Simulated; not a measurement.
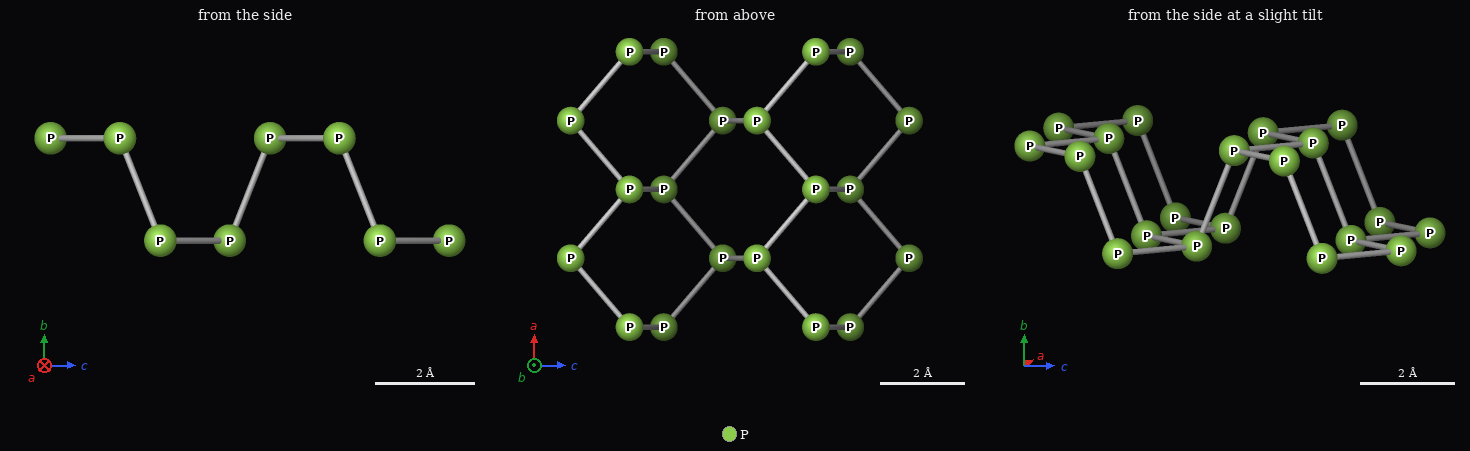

A ball-and-stick picture of a periodic sheet, seen from the side, from above and from the side at a slight tilt. The surface normal points up in side views; the vacuum is left out. 2×2 cells are drawn in the plane, with atoms at the edges repeated.

The cell holds 4 P.

Question: Estimate the thickness.

Answer: About 2.1 Å from the lowest to the highest atom.

Question: Write the layer sequence, upper face first.

Answer: Two planes: P / P.

Question: What does the bonding look like?

Answer: Each P has three P in a trigonal pyramidal arrangement at about 2.2 Å. The bonds build P layers parallel to the surface.

Its origin is a structure listed in the Materials Project. The cell was then strained or its atoms displaced on purpose. It was run through an electronic-structure code as a DFT input.

At this level of theory the run's own cell isn't at rest (forces up to 0.7 eV/Å), so its distances can differ from those at equilibrium, the more so the softer the solid.

Run time: the r2SCAN single point behind this (4 atoms in its input) took 34 s on one thread of Arm Neoverse V1, with a peak memory of 1.5 GiB. The host was shared with other jobs. The program was a development build.
